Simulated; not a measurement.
# Neighbours in TiS, shell by shell

TiS (space group P6̄m2, No. 187), with a = 3.196 Å and c = 3.158 Å. Cell and atoms were relaxed with LDA.

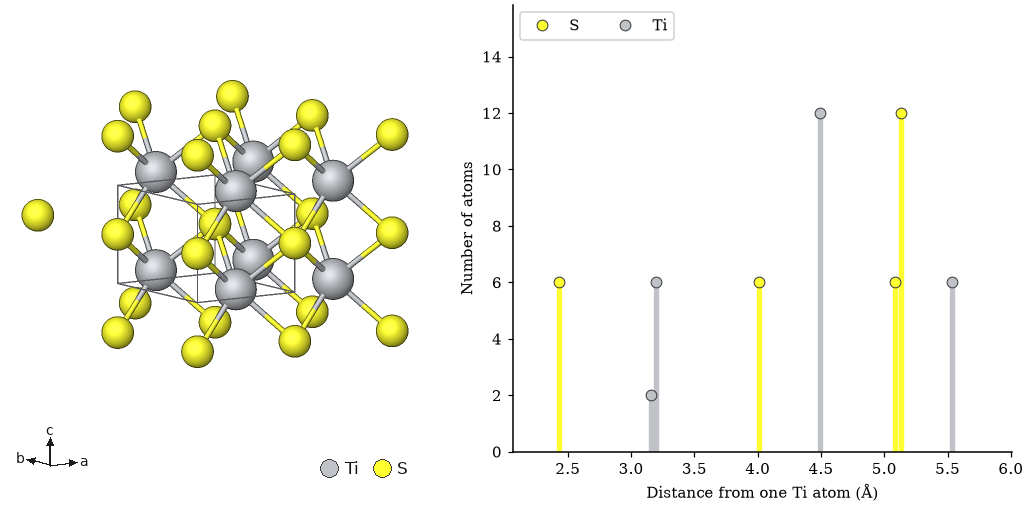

Counting outward from one Ti, the atoms come in shells: 6 S at 2.43 Å, 2 Ti at 3.16 Å, 6 Ti at 3.20 Å and 6 S at 4.01 Å. A pair distribution function has its peaks at these distances, each broadened by the atoms' motion. The nearest other Ti atoms lie 3.16 Å away, 1.30 times as far as the first shell.

| distance (Å) | element | atoms |
| --- | --- | --- |
| 2.429 | S | 6 |
| 3.158 | Ti | 2 |
| 3.196 | Ti | 6 |
| 4.014 | S | 6 |
| 4.493 | Ti | 12 |
| 5.084 | S | 6 |
| 5.131 | S | 12 |
| 5.535 | Ti | 6 |

The run says nothing on whether this crystal structure is the stable one.

The run (cell relaxation, LDA, TiS, 2 atoms, k-mesh 14×14×12, cutoff 420 eV) took 24 s on 1 thread of Intel Xeon Platinum 8259CL at 2.50GHz (Skylake/Cascade Lake), shared host.
